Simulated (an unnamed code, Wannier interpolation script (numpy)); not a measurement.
## LaZn: intrinsic spin Hall effect

Wanted: a Wannier model of LaZn with spin–orbit coupling and its spin Hall conductivity.

Calculated with the unnamed code; PBE, plane waves, spinors with spin–orbit coupling; Wannier interpolation.

## 1. Starting point

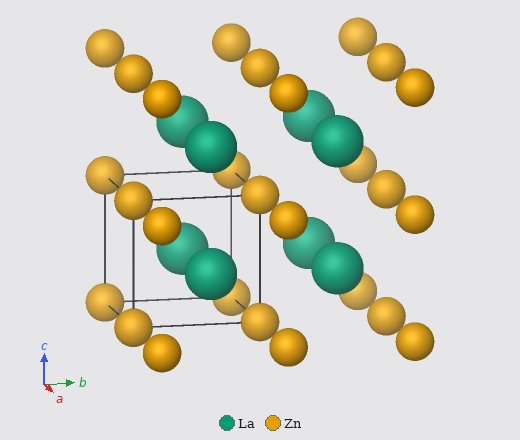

The cell as given, slightly off an axis (lanthanum teal, zinc orange). 2×2×2 cells are drawn. Some periodic images of atoms are drawn too.

The cell is taken from the Crystallography Open Database. 

## 2. The state with spin–orbit coupling

A spin Hall current needs spin–orbit coupling here, so the states are spinors from the start. The run fixes the density and the energy scale for the windows of the Wannier step. A path through the zone is solved too, as a test for the model.

input.yaml reads:

```yaml
crystal:
  lattice:
    - [3.75, 0.0, 0.0]
    - [0.0, 3.75, 0.0]
    - [0.0, 0.0, 3.75]
  atoms:
    - { symbol: La, position: [0.5, 0.5, 0.5] }
    - { symbol: Zn, position: [0.0, 0.0, 0.0] }
kpoints:
  mp_grid: { grid: [6, 6, 6] }
  band_path:
    path:
      - [0.0, 0.0, 0.0]
      - [0.0, 0.5, 0.0]
      - [0.5, 0.5, 0.0]
      - [0.0, 0.0, 0.0]
      - [0.5, 0.5, 0.5]
      - [0.0, 0.5, 0.0]
    npoints: 15
scf:
  occupations: { method: fermi_dirac, width: 0.05 }
  n_extra_bands: 37
  max_iter: 120
hamiltonian:
  xc: pbe
magnetization:
  noncollinear: true
  spin_orbit: true
output:
  write_bands: true
  eigenvalues: true
checkpoint:
  write: ck
```

On the command line:

```sh
$ dft run input.yaml --threads 4 --pin off --max-ram 9216MiB --backend cpu --events-out ev --progress --plain --runs-dir out
```

Numbers of over 12 decimals in the logs are rounded to 6 here.

Log:

```text
scf.n_extra_bands = 37 over 23 filled bands (N_el = 23.0): the run solves 60 bands
Engine: dft, aarch64-unknown-linux-gnu
Pseudopotentials: kind: paw_fr
Pseudopotential: La, paw_fr, valence charge 11, recommended cutoff 420 eV (normal), La.paw#standard-fr
Pseudopotential: Zn, paw_fr, valence charge 12, recommended cutoff 420 eV (normal), Zn.paw#standard-fr
Functional definition: PBE
  parameter kappa = 0.804
  parameter beta = 0.066725
  exchange = pbe_x(kappa = kappa, mu = beta*pi^2/3)
  correlation = pbe_c(beta = beta)
non-collinear run that drives no moment, with spin-orbit: no starting moment large enough to seed its density (crystal.atoms[].spin), no starting occupations that ask for one, no magnetisation constraint and no magnetic field, so the semilocal B_xc is pinned to zero
Crystal: 2 atoms, lattice volume = 52.734 Å³
Basis set: ecut = 420 eV, 1021 PW (Γ)
Bands: 60, of which v1, the nominal top of the filled ones, is band 23 counted from 1 (22 counted from 0)
Symmetry: 48 space group operations + 48 with time reversal
Magnetic group: BNS 221.93 (UNI 1595), of the structure as read, at distance tolerance 3.8e-5 Å
k-points: 20 of 216
Projection manifold: j_resolved (fully-relativistic pseudo-atomic orbitals)
Non-local potential: La, projectors of the file, l = 0: 3, l = 1: 4, l = 2: 4, l = 3: 6
Non-local potential: Zn, projectors of the file, l = 0: 2, l = 1: 4, l = 2: 6, l = 3: 2
PAW form: soft (Blöchl's): semilocal exchange-correlation on the pseudo side does not see the compensation charge
PAW one-centre angular grid: La, 590 points (default); XC on 64 Gauss nodes
PAW one-centre angular grid: Zn, 590 points (default); XC on 64 Gauss nodes
Initial density: superposition of atomic densities (chi_scale 0.1, normalization cell, long waves kept (reshape's long-wave potential 0.00 eV rms))
Initial wavefunctions: pseudopotential atomic-orbital guess
Functional: x = pbe(κ = 0.804, μ = 0.219515), c = pbe(β = 0.066725)
SCF iter   1: F=—  HF=-9576.269127 eV  |F-HF|=—  |Δ(HF+E_count)|=         —  Δρ=9.42e-2  dr2=4.59e0  dr2_m=0.00e0 (ungated)  ethr=3.10e-3  |M|=0.00e0 ∫|m|=0.00e0 μB  |m|>n=0.0e0 m-floor=0.0e0 τ_xc=0.0e0  β_m=0.30  ⟨swp⟩=6.8  Hψ=3014  notcnv=0  defer=216
preconditioner: auto → Kerker (q_TF=auto, 2.376 Å⁻¹)  [metal: Δε(μ)=0.030 eV  Ē_g=12.579 eV  σ=0.050 eV  W_gap=0.15  n_scr=18 (ndim 8)  ℏωp=23.4 eV  f_vac=0.000  D(μ)=4.35/eV (n_scr^D=56)]
spin=Noncollinear: Kerker preconditioning applied to the charge; magnetization (m_x, m_y, m_z) channels mix plain (no charge-response kernel on spin).
SCF iter   2: F=—  HF=-9575.424126 eV  |F-HF|=—  |Δ(HF+E_count)|=   8.45e-1  Δρ=2.38e-2  dr2=5.69e-1  dr2_m=0.00e0 (ungated)  ethr=3.10e-3  |M|=0.00e0 ∫|m|=0.00e0 μB  |m|>n=0.0e0 m-floor=0.0e0 τ_xc=0.0e0  β_m=0.32  ⟨swp⟩=2.0  Hψ=940  notcnv=0  defer=466
SCF iter   3: F=—  HF=-9575.262491 eV  |F-HF|=—  |Δ(HF+E_count)|=   1.62e-1  Δρ=1.79e-2  dr2=3.19e-1  dr2_m=0.00e0 (ungated)  ethr=2.47e-3  |M|=0.00e0 ∫|m|=0.00e0 μB  |m|>n=0.0e0 m-floor=0.0e0 τ_xc=0.0e0  β_m=0.49  ⟨swp⟩=1.9  Hψ=730  notcnv=0  defer=494
SCF iter   4: F=—  HF=-9575.135866 eV  |F-HF|=—  |Δ(HF+E_count)|=   1.27e-1  Δρ=5.60e-3  dr2=8.49e-3  dr2_m=0.00e0 (ungated)  ethr=1.39e-3  |M|=0.00e0 ∫|m|=0.00e0 μB  |m|>n=0.0e0 m-floor=0.0e0 τ_xc=0.0e0  β_m=0.75  ⟨swp⟩=2.3  Hψ=616  notcnv=0  defer=526
SCF iter   5: F=—  HF=-9575.145943 eV  |F-HF|=—  |Δ(HF+E_count)|=   1.01e-2  Δρ=3.37e-3  dr2=3.24e-3  dr2_m=0.00e0 (ungated)  ethr=3.69e-5  |M|=0.00e0 ∫|m|=0.00e0 μB  |m|>n=0.0e0 m-floor=0.0e0 τ_xc=0.0e0  β_m=0.78  ⟨swp⟩=2.0  Hψ=828  notcnv=0  defer=530
SCF iter   6: F=—  HF=-9575.144928 eV  |F-HF|=—  |Δ(HF+E_count)|=   1.02e-3  Δρ=7.67e-4  dr2=2.01e-4  dr2_m=0.00e0 (ungated)  ethr=1.41e-5  |M|=0.00e0 ∫|m|=0.00e0 μB  |m|>n=0.0e0 m-floor=0.0e0 τ_xc=0.0e0  β_m=0.89  ⟨swp⟩=2.0  Hψ=588  notcnv=0  defer=530
SCF iter   7: F=—  HF=-9575.144889 eV  |F-HF|=—  |Δ(HF+E_count)|=   3.94e-5  Δρ=1.98e-4  dr2=1.36e-5  dr2_m=0.00e0 (ungated)  ethr=8.76e-7  |M|=0.00e0 ∫|m|=0.00e0 μB  |m|>n=0.0e0 m-floor=0.0e0 τ_xc=0.0e0  β_m=0.94  ⟨swp⟩=2.0  Hψ=505  notcnv=0  defer=530
SCF iter   8: F=—  HF=-9575.144886 eV  |F-HF|=—  |Δ(HF+E_count)|=   3.08e-6  Δρ=1.57e-5  dr2=1.46e-7  dr2_m=0.00e0 (ungated)  ethr=5.89e-8  |M|=0.00e0 ∫|m|=0.00e0 μB  |m|>n=0.0e0 m-floor=0.0e0 τ_xc=0.0e0  β_m=0.96  ⟨swp⟩=2.0  Hψ=497  notcnv=0  defer=530
SCF iter   9: F=-9575.144886 eV  HF=-9575.144886 eV  |F-HF|=1.12e-8  |Δ(HF+E_count)|=   3.13e-8  Δρ=6.73e-6  dr2=2.46e-8  dr2_m=0.00e0 (ungated)  ethr=4.35e-10  |M|=0.00e0 ∫|m|=0.00e0 μB  |m|>n=0.0e0 m-floor=0.0e0 τ_xc=0.0e0  ⟨swp⟩=11.1  Hψ=3446  notcnv=0
SCF 1 converged in 9 iterations: F = -9575.144886 eV  dr2 = 2.46e-8
  greatest PAW one-centre occupation: 0.982 electrons in one spin orbital (limit 2), on the Zn atom at site 1 (counted from 0), in its partial waves of l = 2
NSCF: frozen V_eff on 76 k-points
SCF converged after 9 iterations
Magnetization: |M| = 0.0000 μB,  M = (+0.0000, +0.0000, +0.0000) μB
Absolute magnetization: 0.0000 μB (∫|m|)
  site 0: m = (+0.0000, +0.0000, +0.0000) μB, |m| = 0.0000 μB  (R = 1.34 Å)
  site 1: m = (+0.0000, +0.0000, +0.0000) μB, |m| = 0.0000 μB  (R = 1.34 Å)
Free energy (F): -9575.144886 eV
Harris-Foulkes:  -9575.144886 eV  (|F-HF|=1.12e-8)
Internal energy: -9575.121618 eV  (E = F + TS)
E sigma→0 (E₀):  -9575.133252 eV
Entropy (-TS):   -0.023268 eV (-11.634 meV/atom)
Fermi energy:    10.740259 eV
--- Per-component energies (eV) ---
  E_band       = 3.606812
  E_kinetic    = 323.095771
  E_local      = -2090.544985  (includes V_loc(G=0)·N_el)
  E_nonlocal   = 704.376441
  E_hartree    = 859.795713
  E_xc         = -276.839895
  E_vxc        = -199.749981  (∫ρ·V_xc dr)
  E_paw        = -7244.947590  (= ΣΔE_a)
  E_vpaw       = -453.157110  (= ΣTr[D̂ρ^β])
  E_aug_tail   = -0.000359  (compensation charges beyond the density's cutoff)
  E_ewald      = -1850.056713
  E_smearing   = -0.023268  (= −TS)
  E_closure    = -0.000000  (closes the sum)
  Σ components = -9575.144886   (vs F -9575.144886, Δ=0.00e0)
--- Band table (eV; the first three rows and the last of 20) ---
  k-point 0: bands = [... 19 lower, 4.7526, 10.3725, 10.3725, 10.3725, 10.3725, 12.4081, 12.4081, 12.4081, ... 33 higher]
  k-point 1: bands = [... 19 lower, 5.1861, 10.4749, 10.4749, 10.5085, 10.5085, 12.2428, 12.2428, 12.3837, ... 33 higher]
  k-point 2: bands = [... 19 lower, 6.2824, 9.6183, 9.6183, 10.7180, 10.7180, 12.1274, 12.1274, 12.2013, ... 33 higher]
  k-point 19: bands = [... 19 lower, 8.6809, 8.6862, 8.6862, 8.6862, 8.6862, 9.1972, 9.1972, 12.5721, ... 33 higher]
```

Run time: 14 s. Hardware: 4 threads of Arm Neoverse V1, shared host; peak memory 0.64 GiB; 55 s of CPU time.

Read from the output:

```
Fermi energy : 10.74 eV
```

The run, held to time reversal, converged; its Fermi energy lies at 10.74 eV on this program's zero.

## 3. The Wannier set

The dense sums are done on a tight-binding model made from this coarse mesh. The frozen window covers the Fermi energy, where the model has to be best; the outer window reaches high to give the trial orbitals states to project on.

Trial orbitals: La 6s, La 6p, La 5d, La 4f, Zn 4s, Zn 4p and Zn 3d (50 spinor functions). The windows are counted from the Fermi energy of the run before: outer to 28.1 eV above it, frozen to 3.0 eV.

input.yaml, the sections that differ from step 2:

```yaml
kpoints:
  mp_grid: { grid: [6, 6, 6] }
checkpoint:
  read: ck
output:
  wannier:
    kmesh: [4, 4, 4]
    projections:
      - { species: La, l: s, shell: 6 }
      - { species: La, l: p, shell: 6 }
      - { species: La, l: d, shell: 5 }
      - { species: La, l: f, shell: 4 }
      - { species: Zn, l: s, shell: 4 }
      - { species: Zn, l: p, shell: 4 }
      - { species: Zn, l: d, shell: 3 }
    seedname: w
    disentanglement:
      window: [3.49, 38.82]
      frozen_window: [3.49, 13.74]
      conv_tol: 1.0e-07
      mix: 0.5
    minimise: true
    conv_tol: 1.0e-05
    max_iter: 1500
    write_tb: true
# crystal, scf, hamiltonian, magnetization: as in step 2
```

Log:

```text
La: projections on atomic orbitals take those of the free atom [Kr 4d10] 4f0 5s2 5p6 5d1 6s2, of charge +0.00 (hamiltonian.pseudopotentials.projection_atoms); the dataset's partial waves leave at most 8.5e-6 of an orbital's norm unspanned inside its sphere
La: the file doesn't list 6p, so it is added from the neutral free atom; the dataset's partial waves leave at most 4.4e-4 of an orbital's norm unspanned inside its sphere
Zn: the file doesn't list 4p, so it is added from the neutral free atom; the dataset's partial waves leave at most 2.0e-4 of an orbital's norm unspanned inside its sphere
[...]
Crystal: 2 atoms, lattice volume = 52.734 Å³
Basis set: ecut = 420 eV, 1021 PW (Γ)
Bands: 60, of which v1, the nominal top of the filled ones, is band 23 counted from 1 (22 counted from 0)
Symmetry: 48 space group operations + 48 with time reversal
[...]
k-points: 20 of 216
Projection manifold: j_resolved (fully-relativistic pseudo-atomic orbitals)
[...]
Stability of the state it starts from, as read at its close in the noncollinear treatment: not read negative (Ritz values of 1 − χ₀K, real part plus size of imaginary part, from 0.85 to 0.95, by its mixing steps under the symmetry group of the SCF that read it)
[...]
iter 1 solved again at ethr=3.66e-7 eV; its pass at ethr=3.10e-3 eV (dr2=8.41e-5 eV) is discarded
SCF iter   1: F=—  HF=-9575.144887 eV  |F-HF|=—  |Δ(HF+E_count)|=         —  Δρ=7.05e-6  dr2=2.56e-8  dr2_m=0.00e0 (ungated)  ethr=3.66e-7  |M|=0.00e0 ∫|m|=0.00e0 μB  |m|>n=0.0e0 m-floor=0.0e0 τ_xc=0.0e0  β_m=0.30  ⟨swp⟩=5.0  Hψ=4704  notcnv=0  defer=4
eigensolver tolerance schedule: the retry pair's looser diagonalisation over-reported the residual by 3283.41 of it (diagonalisation noise at 0.63 of the residual, at the tolerance the schedule requests for it); recorded, not acted on — ethr = c·dr2/N_el stays at c = 1.0e-1
[...]
SCF iter   2: F=-9575.144886 eV  HF=-9575.144886 eV  |F-HF|=6.07e-9  |Δ(HF+E_count)|=   1.22e-6  Δρ=4.69e-6  dr2=1.35e-8  dr2_m=0.00e0 (ungated)  ethr=1.11e-10  |M|=0.00e0 ∫|m|=0.00e0 μB  |m|>n=0.0e0 m-floor=0.0e0 τ_xc=0.0e0  ⟨swp⟩=9.2  Hψ=2346  notcnv=0
SCF 1 converged in 2 iterations: F = -9575.144886 eV  dr2 = 1.35e-8
[...]
NSCF: frozen V_eff on 12 k-points
WARN: eigensolver did not converge (k=6): 2 band(s) unlocked after 20 sweeps at ethr=1.43e-12 eV (storage-precision floor; scheduled 1.00e-12 eV) (lowest unlocked band 58, counted from 0; max residual 2.41e-5 eV among the unlocked bands, 2.41e-5 eV over every band; other slots of this pass that fall short are told together in one closing line; warning suppressed until the next SCF loop or pass starts)
WARN: eigensolver did not converge in 2 slots of this pass, the one above among them; of largest residual over every band (k=11): 2 band(s) unlocked (lowest unlocked band 58, counted from 0; max residual 3.70e-1 eV among the unlocked bands, 3.70e-1 eV over every band); of lowest unlocked band (k=6): band 58
the Wannier pass solved 12 of the 64 points of its mesh, and has the states at the others by symmetry: states obtained by the crystal's operations at points that were solved too leave a residual of 5.25e-13 eV (read by the count's bands and the next), within 5.56e-6 eV
[...]
SCF converged after 2 iterations
Magnetization: |M| = 0.0000 μB,  M = (+0.0000, +0.0000, +0.0000) μB
Absolute magnetization: 0.0000 μB (∫|m|)
  site 0: m = (+0.0000, +0.0000, +0.0000) μB, |m| = 0.0000 μB  (R = 1.34 Å)
  site 1: m = (+0.0000, +0.0000, +0.0000) μB, |m| = 0.0000 μB  (R = 1.34 Å)
Free energy (F): -9575.144886 eV
[...]
Internal energy: -9575.121618 eV  (E = F + TS)
E sigma→0 (E₀):  -9575.133252 eV
Entropy (-TS):   -0.023268 eV (-11.634 meV/atom)
Fermi energy:    10.740254 eV
[...]
--- Band table (eV; the first three rows and the last of 20) ---
  k-point 0: bands = [... 19 lower, 4.7527, 10.3725, 10.3725, 10.3725, 10.3725, 12.4081, 12.4081, 12.4081, ... 33 higher]
  k-point 1: bands = [... 19 lower, 5.1861, 10.4749, 10.4749, 10.5085, 10.5085, 12.2428, 12.2428, 12.3837, ... 33 higher]
  k-point 2: bands = [... 19 lower, 6.2824, 9.6183, 9.6183, 10.7180, 10.7180, 12.1274, 12.1274, 12.2012, ... 33 higher]
  k-point 19: bands = [... 19 lower, 8.6809, 8.6862, 8.6862, 8.6862, 8.6862, 9.1972, 9.1972, 12.5721, ... 33 higher]
Wannier search: line search 1 of at most 1500: gauge-dependent spread (as the search counts it) 28.4875935 Å², largest recent change 9.7e0 Å² and fall left 1.2e-1 Å² against conv_tol 1.0e-5 Å², 0 stops escaped
WARN: <dir> 2 periodic images of 2 elements of H(R) lie 4.88e-4 to 1.95e-3 Å beyond their element's nearest image, near the 9.77e-4 Å window within which an element is shared among its images; whether they share it moves the interpolated H(k) by 9.3e-3 eV (Frobenius norm, root mean square over the Brillouin zone); at the model's own mesh points H(k) does not change
```

It took 23 s on 4 threads; peak memory 0.73 GiB; 75 s of CPU time.

This step gave:

```yaml
gauge_invariant_spread: 44.86 Å²
total_spread: 56.67 Å²
line_searches_of_the_spread: 67
subspace_iterations: 50
mean_miss_of_frozen_states_between_mesh_points: 0.002316 eV
```

The run warns that some states missed the solver's threshold; the test on the path below shows whether that reached the model.

(Continued in part 2 of 2.)

[Logs and program files are shortened in this print: banners, set-up blocks, solver, clock and traceback lines can be left out without a mark of their own.]

[Logs are printed without paths, hosts, clocks, repeated set-up lines and the standing remarks that a program may print on its own settings, such as how far it seeks lower states.]

[Hosts, paths, dates, database ids (printed as entryN), source tags and the programs' standing remarks are cut or masked in the printed files.]

[Where a cell is said to come from a database of computed structures, the database is the Materials Project.]

[Lattice constants of own cells that a recipe calls measured were typed without a cited source.]
